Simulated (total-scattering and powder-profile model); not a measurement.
# Which structure has these distances?

The pair distribution function below belongs to a cubic compound of rubidium and bromine in the ratio 1 : 1. It was computed for X-rays, with data up to Q = 27 Å⁻¹. What is the structure, and how long is the edge of its cell?

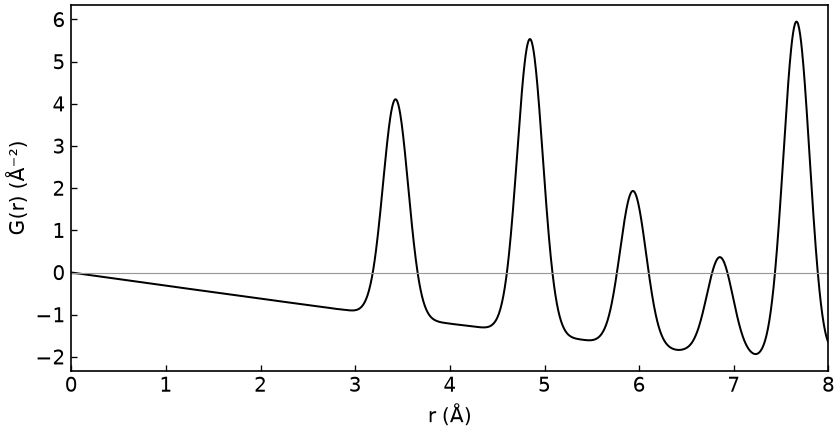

**Solution.** The first three peaks stand at 3.43 Å, 4.85 Å and 5.93 Å, in the ratio 1 : 1.41 : 1.73. For a compound AB the common cubic types give 1 : √2 : √3 (rock salt), 1 : 1.63 : 1.91 (zinc blende) and 1 : 1.15 : 1.63 (caesium chloride), so this is rock salt. The edge is a = 2r₁ = 6.86 Å; the structure of RbBr used for the curve has 6.854 Å.
